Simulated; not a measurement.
# Lattice vibrations of AgCl along high-symmetry lines

Chlorargyrite (AgCl, space group Fm3̄m, No. 225), a = 5.354 Å. Frequencies computed with LDA from force constants that density-functional perturbation theory gave on 4 × 4 × 4 wavevectors (a plane-wave cutoff of 1170 eV and 8 × 8 × 8 k-points). The density of states beside it is slightly smoothed.

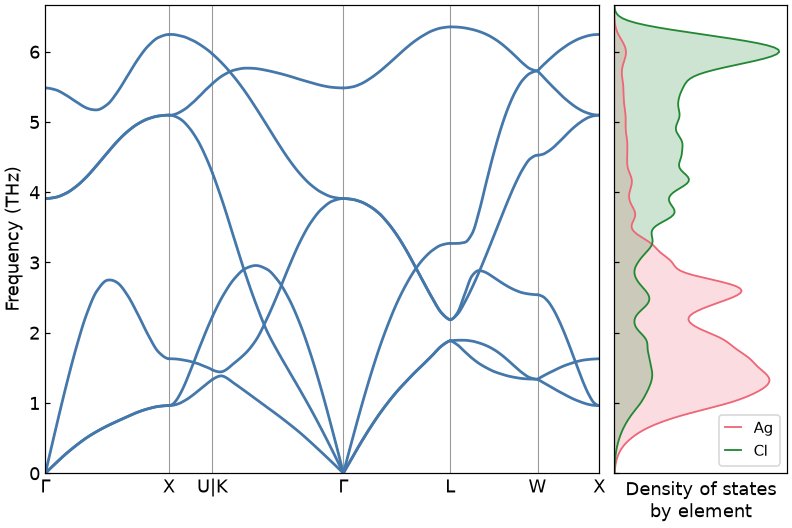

On the lines shown the spectrum ends at 6.35 THz, at L. In the lowest 30 % of the frequency range Ag has 80 % of the density of states, in the highest quarter Cl has 91 %. Half of the modes lie below 2.85 THz. The slopes of the acoustic branches next to Γ give speeds of sound towards X of 0.9 km/s for the two transverse waves and 4.0 km/s for the longitudinal one. Along Γ–X, for example, the two lowest branches coincide: they are the transverse acoustic pair, which reaches 0.96 THz at X. At 300 K the thermal energy kT corresponds to 6.25 THz; the harmonic heat capacity then reaches 97 % of the classical 3R per mole of atoms. Close to Γ the long-range electric field of the longitudinal optical vibrations matters: towards X the highest mode starts at 5.48 THz, while without that field no zone-centre mode would lie above 3.91 THz.

Cost of the run (DFPT phonons, LDA, AgCl, 2 atoms, k-mesh 8×8×8, cutoff 1170.1 eV, q-mesh 4×4×4): 3 min of wall time on 4 threads of Intel Xeon 6975P-C (Granite Rapids), shared host.
